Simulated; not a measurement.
# How the atoms of EuF₂ vibrate

EuF₂ (space group Fm3̄m, No. 225). The arrows show how the atoms move in two of the vibrations at the zone centre; half a period later all arrows turn round. Modes computed with LDA+U by linear response, at the computed lattice constants.

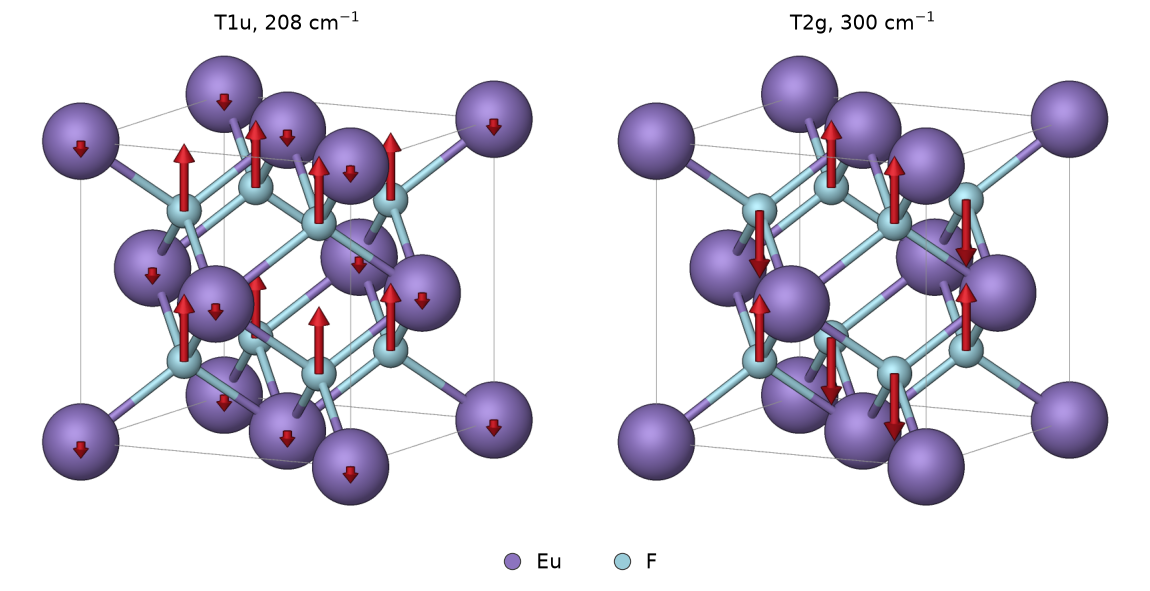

The T1u mode at 208 cm⁻¹ is threefold, so the motion can also point elsewhere; in it F has 80 % of the kinetic energy. The T2g mode at 300 cm⁻¹ is threefold, so the motion can also point elsewhere; in it only F atoms move.

The run is spin-polarised and ferromagnetic; other magnetic orders weren't compared here.

The run (DFPT phonons, LDA+U, spin-polarised, EuF2, 3 atoms, k-mesh 8×8×8, cutoff 420 eV) took 22 s on 4 threads of Intel Xeon Platinum 8259CL at 2.50GHz (Skylake/Cascade Lake), shared host.
